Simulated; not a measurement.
# Quasi-harmonic thermodynamics of AgBr (Fm-3m), part 3 of 3

How much does AgBr expand with temperature?

Measurements to reproduce:
- volume expansion coefficient 102.3 1e-6/K near room temperature (given in “Descriptors for thermal expansion in solids”, 2017, arXiv:1701.03966)

DFT RPBE, scalar-relativistic, plane waves, PAW.

So far. Step 2 (A first coarse run): The start is under 5.1 GPa at this level and looks like an insulator or semiconductor on this mesh. Step 5 (Relaxing to small residual forces and stress): The residual pressure is -0.0086 GPa, small enough for phonons. The relaxed cell has a = 5.995 Å (conventional setting).

The database entry behind the starting cell differs from later determinations by our own check (about 0.6 % short of the room-temperature cell), so it need not match the best structure at ambient conditions.

## Step 7: Phonons of the refused cell

The study refused this cell, so its phonons are run alone to see which modes are imaginary.

Input file input.yaml:

```yaml
crystal:
  lattice:
    - [0.0, 2.9974673242, 2.9974673242]
    - [2.9974673242, 0.0, 2.9974673242]
    - [2.9974673242, 2.9974673242, 0.0]
  atoms:
    - { symbol: Ag, position: [0.0, 0.0, 0.0] }
    - { symbol: Br, position: [0.5, 0.5, 0.5] }
kpoints:
  mp_grid: { grid: [8, 8, 8] }
hamiltonian:
  xc: rpbe
scf:
  occupations: { method: fixed }
output:
  eigenvalues: true
phonons:
  method: dfpt
  dielectric: true
  rigid_motions: translations
  qmesh: [4, 4, 4]
  temperatures: { t_max: 1000, t_step: 50 }
  qpath:
    path:
      - [[0.0, 0.0, 0.0], [0.5, 0.0, 0.5], [0.625, 0.25, 0.625]]
      - [[0.375, 0.375, 0.75], [0.0, 0.0, 0.0], [0.5, 0.5, 0.5], [0.5, 0.25, 0.75], [0.5, 0.0, 0.5]]
    npoints: 10
```

Launch:

```bash
dft run input.yaml --threads 4 --pin off --max-ram 8192MiB --backend cpu --events-out ev --progress --plain --runs-dir out
```

Numbers of over 12 decimals in the logs are rounded to 6 here.

Output:

```text
[...]
Crystal: 2 atoms, lattice volume = 53.863 Å³
Basis set: ecut = 420 eV, 1067 PW (Γ), exchange–correlation on 60×60×60 points (8 copies of the dense FFT grid, shifted against one another)
Bands: 17, of which v1, the nominal top of the filled ones, is band 13 counted from 1 (12 counted from 0)
Symmetry: 48 space group operations
k-points: 59 of 512 (irreducible under 8 space group operations, time reversal used)
[...]
SCF iter   1: F=—  HF=-10388.700163 eV  |F-HF|=—  |Δ(HF+E_count)|=         —  Δρ=4.10e-3  dr2=9.33e-3  ethr=1.77e-3  ⟨swp⟩=5.0  Hψ=4170  notcnv=0  defer=112
[...]
SCF iter   8: F=-10388.699747 eV  HF=-10388.699747 eV  |F-HF|=1.82e-12  |Δ(HF+E_count)|=  4.18e-10  Δρ=3.65e-8  dr2=3.89e-13  ethr=1.00e-12  ⟨swp⟩=9.0  Hψ=6245  notcnv=0
SCF 1 converged in 8 iterations: F = -10388.699747 eV  dr2 = 3.89e-13
[...]
DFPT response loops at Γ: preconditioner auto → none (the input reference at scf.mixing.eps_inf says where Resta's filter doesn't serve); β = 0.50; Broyden in place of MSR1
── the response to a field inside a basis, on 8×8×8 k-points: an SCF that follows is theirs, and a resumed run solves both again ──
Bands: 14, of which v1, the nominal top of the filled ones, is band 13 counted from 1 (12 counted from 0)
k-points: 60 of 512 (irreducible under 12 space group operations)
[...]
Eigensolver: Dense (60 Hₖ)
SCF iter   1: F=—  HF=-10388.696368 eV  |F-HF|=—  |Δ(HF+E_count)|=         —  Δρ=3.32e-4  dr2=6.94e-6  ethr=1.00e-1
[...]
SCF iter   4: F=-10388.696393 eV  HF=-10388.696393 eV  |F-HF|=1.61e-8  |Δ(HF+E_count)|=   2.36e-7  Δρ=1.01e-5  dr2=2.15e-8  ethr=6.46e-9
SCF 1 converged in 4 iterations: F = -10388.696393 eV  dr2 = 2.15e-8
[...]
NSCF: frozen V_eff on 29 k-points
[...]
DFPT response loops at q = (0, 0, 0.25) (fractional): preconditioner auto → Resta (q_TF=auto, 2.416 Å⁻¹)  ε∞=8.1 (no band partly filled); β = 1.00, the filter's whole step (`scf.mixing.beta` (0.50) is not read by the response loops at its default; to damp them type it under 1.00, their step now; it binds the ground state too); Broyden in place of MSR1
[...]
SCF converged after 8 iterations
Free energy (F): -10388.699747 eV
[...]
Internal energy: -10388.699747 eV  (E = F + TS)
E sigma→0 (E₀):  -10388.699747 eV
Fermi energy:    6.285655 eV
[...]
--- Band table (eV; the first three rows and the last of 59) ---
  k-point 0: bands = [... 9 lower, 3.9908, 4.8017, 4.8017, 4.8017, 7.2063, 16.3255, 16.3255, 16.3255]
  k-point 1: bands = [... 9 lower, 4.0208, 4.4663, 5.1537, 5.1537, 7.9299, 15.0726, 15.8951, 15.8951]
  k-point 2: bands = [... 9 lower, 4.0948, 4.3880, 5.6958, 5.6958, 9.1879, 13.5823, 14.6645, 14.6645]
  k-point 58: bands = [... 9 lower, 4.2767, 4.4037, 4.4037, 5.1086, 9.9985, 13.5455, 14.0858, 14.0858]
--- Phonons (Γ-DFPT): 2 representative perturbations + reference, on 59 of 512 k-points (Σ response iterations 6) ---
  k mesh reduced under 8 symmetry operations, with k and −k counted as one. Each operation leaves every solved perturbation unchanged. A smaller set is not considered because the run solves the response to a homogeneous field
  ASR residual: 4.674e-5 → 0.000e0 eV/Å²; symmetrization residual: 2.206e-5 eV/Å²
  ASR residual per site (eV/Å²): 4.67e-5 1.07e-5
  Γ frequencies (cm⁻¹): 0.00 0.00 0.00 44.21 44.21 44.21
  ε∞ (high-frequency dielectric tensor):
        5.388722     0.000000    -0.000000
        0.000000     5.388722     0.000000
       -0.000000     0.000000     5.388722
  ε⁰ (static dielectric tensor: ions relaxed, cell fixed):
       30.567377    -0.000000     0.000000
       -0.000000    30.567377    -0.000000
        0.000000    -0.000000    30.567377
  ε⁰ − ε∞ (ionic part):
       25.178655    -0.000000     0.000000
       -0.000000    25.178655    -0.000000
        0.000000    -0.000000    25.178655
  softest optical mode at Γ: 44.21 cm⁻¹; the repairs (sum rule, projections) moved no ω² at Γ by more than (0.75 cm⁻¹)²
  Born effective charges Z* (e; rows j = field, columns β = displacement):
    site 0:
         1.57253   -0.00000    0.00000
        -0.00000    1.57253   -0.00000
         0.00000    0.00000    1.57253
    site 1:
        -1.57253    0.00000   -0.00000
         0.00000   -1.57253    0.00000
        -0.00000   -0.00000   -1.57253
  Z* charge neutrality: 2.235e-4 e pre-enforcement
  solved inside a basis spanned on kpoints, on 8×8×8 k-points, its susceptibility summed on 12×12×12: ε∞ is read to err by 1.4e-2, Z* by 2.0e-2 e (field_mesh: kpoints solves on kpoints); Z* is corrected for what the basis lacks
  optical modes at Γ without the LO–TO term, one row a degenerate level:
      ω (cm⁻¹)  modes    IR ((D/Å)²/amu)
         44.21      3             3.7286
  optical modes at Γ + LO–TO along q̂ = [1.0000, 0.0000, 0.0000]:
      ω (cm⁻¹)  modes    IR ((D/Å)²/amu)
         44.21      2             2.4858
        105.30      1             1.2429
  optical modes at Γ + LO–TO along q̂ = [0.0000, 1.0000, 0.0000]:
      ω (cm⁻¹)  modes    IR ((D/Å)²/amu)
         44.21      2             2.4858
        105.30      1             1.2429
  optical modes at Γ + LO–TO along q̂ = [0.0000, 0.0000, 1.0000]:
      ω (cm⁻¹)  modes    IR ((D/Å)²/amu)
         44.21      2             2.4858
        105.30      1             1.2429
--- Phonons (arbitrary-q DFPT): 8 irreducible q on the 4×4×4 mesh ---
  q = [0.0000, 0.0000, 0.0000] (star 1, of the zone-centre solve; hermiticity 1.34e-4, symmetrization 7.41e-12): -0.00 -0.00 0.00 44.21 44.21 44.21
  q = [0.0000, 0.0000, 0.2500] (star 8, 2 solved perturbations on 288 of 512 k-point pairs; hermiticity 1.76e-5, symmetrization 5.03e-12): 9.08 9.08 39.22 39.22 55.68 107.00
[...]
q = [0.0000, 0.2500, 0.2500] (star 6, 4 solved perturbations in 528 linear systems a pass and spin channel, the states on 164 of 512 k-point pairs; hermiticity 1.58e-5, symmetrization 1.02e-12): 22.93 22.93 54.19 58.83 58.83 91.42
[...]
sum rule: each row above includes the acoustic sum rule's correction from the zone centre's row sums; it moved no ω² by more than (0.34 cm⁻¹)²
  mesh force constants: q→R imaginary residual 2.80e-18; ASR residual 4.674e-5 → 0.000e0 eV/Å²; symmetrization residual 5.551e-16 eV/Å²
  interpolated dispersion: 63 rows × 6 modes
  density of states and harmonic sums: on the 20×20×20 q-mesh, interpolated from the force constants of a 4×4×4 supercell (with the dipole–dipole term)
  largest difference from the sums on the solved wave vectors: F 3.17e-2 eV, S 4.18e-5 and C_V 1.02e-5 eV/K
  zero-point energy: 0.019801 eV/cell   skipped modes (ω ≤ 0): 73, of them read as no rigid motion or as one in doubt: 70 (2.415e-1 modes/cell left out, lowest -28.87 cm⁻¹)   left out of the sums: 4.03e-2 of the cell's modes: C_V's classical limit lies that fraction below 3 k_B per atom; for a crystal, a wire or a layer, F and S can be off by more, and a phonons.interpolated_qmesh denser along its periods is the remedy for the sampling
```

Run time: 61 s. Hardware: 4 threads of Intel Xeon 6975P-C (Granite Rapids), shared host; peak memory 1.3 GiB.

Numbers from this step:

| Item | Value |
| --- | --- |
| Γ frequencies | 0, 0, 0, 44.21, 44.21, 44.21 cm⁻¹ (negative: imaginary) |
| lowest frequency on the path | -28.87 cm⁻¹ |
| point group | m-3m |
| highest frequency | 107.3 cm⁻¹ |

ε∞:

```
5.39 0.00 0.00
0.00 5.39 0.00
0.00 0.00 5.39
```

Born charge (rows field, columns displacement) (e), principal values of the symmetric part by kind of site:

| atom | atoms with these values | low | middle | high | mean |
| --- | --- | --- | --- | --- | --- |
| Ag1 | 1 | 1.57 | 1.57 | 1.57 | 1.57 |
| Br2 | 1 | -1.57 | -1.57 | -1.57 | -1.57 |

In full for Br2:

```
-1.57  0.00  0.00
 0.00 -1.57  0.00
 0.00  0.00 -1.57
```

ε₀ (ions relaxed, fixed cell):

```
30.57  0.00  0.00
 0.00 30.57  0.00
 0.00  0.00 30.57
```

LO-TO term included. Phonon branches along the path, in cm⁻¹:

| point | branch 1 | branch 2 | branch 3 | branch 4 | branch 5 | branch 6 |
| --- | --- | --- | --- | --- | --- | --- |
| Γ | 0 | 0 | 0 | 44 | 44 | 105 |
| X | 28 | 28 | 39 | 72 | 72 | 97 |
| U | 35 | 37 | 52 | 54 | 86 | 91 |
| jump to K | 35 | 37 | 52 | 54 | 86 | 91 |
| Γ | 0 | 0 | 0 | 44 | 44 | 105 |
| L | -29 | -29 | 42 | 42 | 80 | 106 |
| W | 35 | 35 | 55 | 67 | 86 | 86 |
| X | 28 | 28 | 39 | 72 | 72 | 97 |

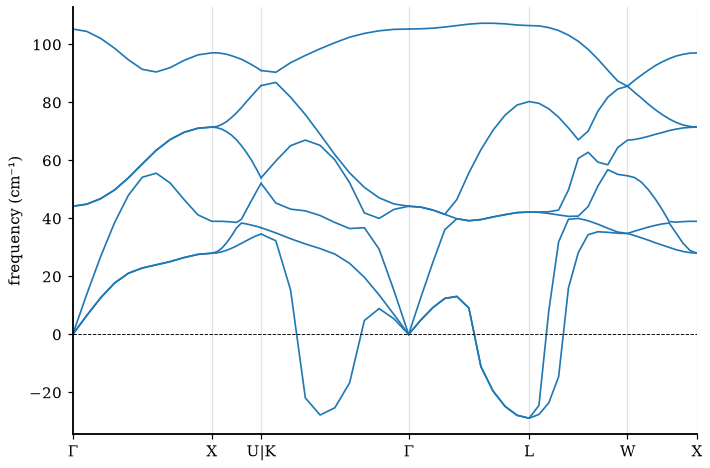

Phonon branches along the path.

The phonon density of states has structure finer than the step of the table below, so its rows give means over 10 cm⁻¹, whole bins alone (the curve runs from -29 to 107 cm⁻¹). Peaks (cm⁻¹: height): 41.0: 0.149, 59.0: 0.104, 95.0: 0.0988.

Tetrahedra on 20 20 20, mean over bins of 2 cm⁻¹. Table of phonon density of states by wavenumber; means over each step:

| wavenumber (cm⁻¹) | phonon density of states (1/cm⁻¹/cell) |
| --- | --- |
| -20 | 0.0106 |
| -10 | 0.00647 |
| 0 | 0.00668 |
| 10 | 0.0130 |
| 20 | 0.0277 |
| 30 | 0.0857 |
| 40 | 0.124 |
| 50 | 0.0617 |
| 60 | 0.0766 |
| 70 | 0.0574 |
| 80 | 0.0248 |
| 90 | 0.0270 |
| 100 | 0.0648 |

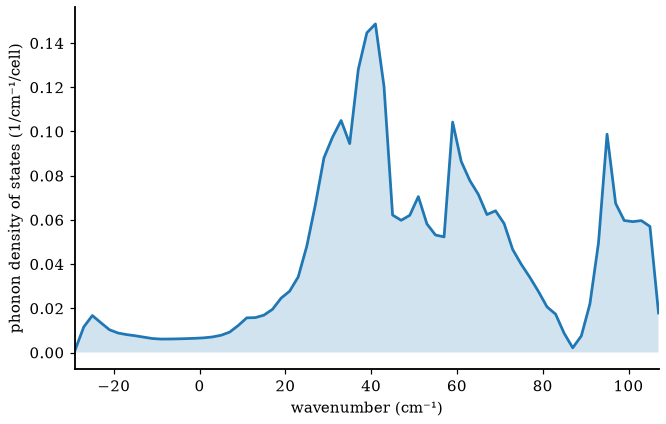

Phonon density of states, plotted against wavenumber.

No LO-TO term. Modes at Γ, with each element's share of the kinetic energy:

| mode | frequency (cm⁻¹) | symmetry | Ag % | Br % |
| --- | --- | --- | --- | --- |
| 1 | 0.0 | T1u | 57 | 43 |
| 2 | 0.0 | T1u | 57 | 43 |
| 3 | 0.0 | T1u | 57 | 43 |
| 4 | 44.2 | T1u | 43 | 57 |
| 5 | 44.2 | T1u | 43 | 57 |
| 6 | 44.2 | T1u | 43 | 57 |

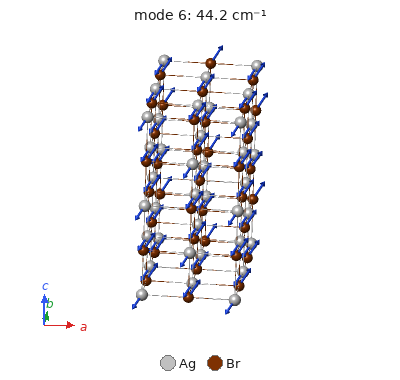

Displacement patterns of mode 6 at Γ; arrows are exaggerated. 1×2×2 conventional cells are drawn. Some periodic images of atoms are drawn too.

Lowest modes at the softest wavevector of the mesh; phase exp(i q.(R + tau)). Modes at q = (0.000, 0.000, 0.500), with each element's share of the kinetic energy (negative means imaginary):

| mode | frequency (cm⁻¹) | Ag % | Br % |
| --- | --- | --- | --- |
| 1 | -28.9 | 0 | 100 |
| 2 | -28.9 | 0 | 100 |
| 3 | 42.2 | 100 | 0 |
| 4 | 42.2 | 100 | 0 |
| 5 | 80.3 | 100 | 0 |
| 6 | 106.5 | 0 | 100 |

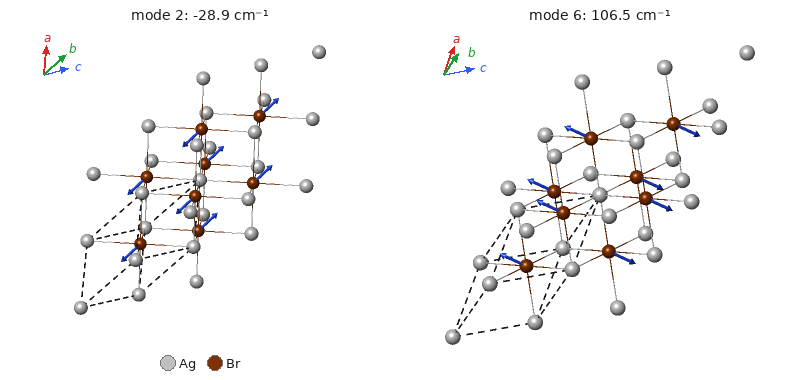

Displacement patterns of modes 2 and 6 at q = (0.000, 0.000, 0.500); arrows are exaggerated. Bonds to atoms that aren't drawn are left out. 2×2×2 cells are drawn. The axes are those of the cell as run, not the conventional ones. Some periodic images of atoms are drawn too.

The modes has structure finer than the step of the table below, so its rows give means over 10 cm⁻¹, whole bins alone (the curve runs from -39 to 121 cm⁻¹). Peaks (cm⁻¹: height): Ag 40.3: 0.128, 59.4: 0.0464; Br -21.9: 0.0200, 20.2: 0.0246, 68.4: 0.0357, 95.5: 0.0694.

Phonopy on the run's constants, 17x17x17 mesh, Gaussian sigma 2.0 cm⁻¹. Table of modes by wavenumber; means over each step; values in 1/cm⁻¹/cell:

| wavenumber (cm⁻¹) | Ag | Br |
| --- | --- | --- |
| -30 | 1.4e-5 | 0.00498 |
| -20 | 1.5e-4 | 0.0144 |
| -10 | 1.5e-4 | 0.00484 |
| 0 | 3.8e-4 | 0.00238 |
| 10 | 0.00294 | 0.00667 |
| 20 | 0.0132 | 0.0200 |
| 30 | 0.0641 | 0.0200 |
| 40 | 0.105 | 0.0203 |
| 50 | 0.0313 | 0.0285 |
| 60 | 0.0427 | 0.0334 |
| 70 | 0.0259 | 0.0322 |
| 80 | 0.00517 | 0.0198 |
| 90 | 0.00130 | 0.0276 |
| 100 | 0.00641 | 0.0552 |
| 110 | 0.00178 | 0.00954 |

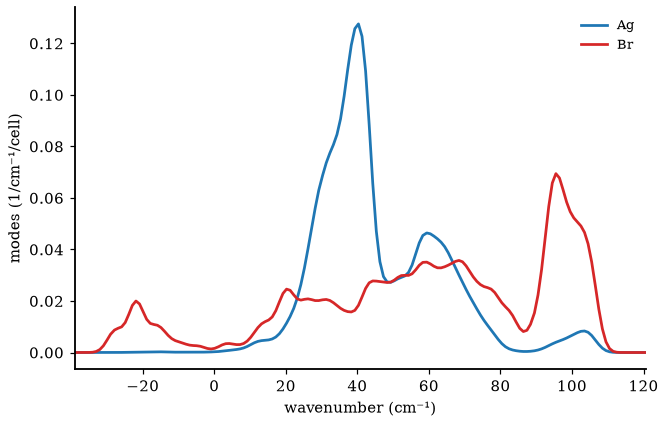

Modes against wavenumber.

Lorentz oscillators from the run's modes, damping 2 % of each frequency (typed, at least 3 cm⁻¹). Reflectivity, E along x against wavenumber; read off at these points:

| wavenumber (cm⁻¹) | reflectivity, E along x |
| --- | --- |
| 10 | 0.489 |
| 20 | 0.515 |
| 30 | 0.572 |
| 40 | 0.714 |
| 50 | 0.94 |
| 60 | 0.95 |
| 70 | 0.944 |
| 80 | 0.928 |
| 90 | 0.887 |
| 100 | 0.738 |
| 110 | 0.0245 |
| 120 | 0.00912 |

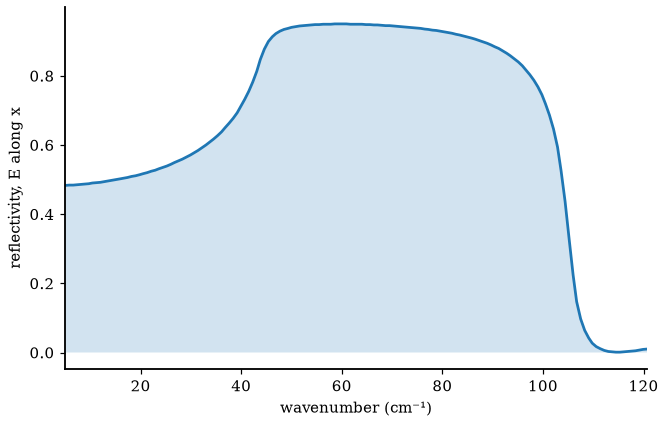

Reflectivity, E along x, plotted against wavenumber.

The lowest solved frequency is -28.9 cm⁻¹, so the cell is unstable here and gives no valid free energy.

## Step 8: What came out

```yaml
lowest_frequency_at_the_solved_wavevectors: -28.9 cm⁻¹
```

With imaginary harmonic modes at the relaxed cell the quasi-harmonic free energy is undefined, so no expansion is obtained for this phase at this level. The softest solved mode is 29i cm⁻¹ at q = (0, 0, -0.5), and 2 of 8 solved wavevectors carry a mode beyond 8i cm⁻¹. The starting cell comes from a crystallographic database, so the instability may belong to the level of theory or to the 0 K harmonic picture and not to the crystal; this functional changes the volume by +14 % against that cell. The PAW files were made for PBE and are used here under another functional, for which the program regenerates the frozen cores. The cell of these runs is 14 % larger in volume than the database cell; frequencies and all that rests on them shift with it.

[Logs are printed without paths, hosts, clocks, repeated set-up lines and the standing remarks that a program may print on its own settings, such as how far it seeks lower states.]

[Hosts, paths, dates, database ids (printed as entryN), source tags and the programs' standing remarks are cut or masked in the printed files.]

[A step with changed settings may run another functional than the one named; its input shows which.]
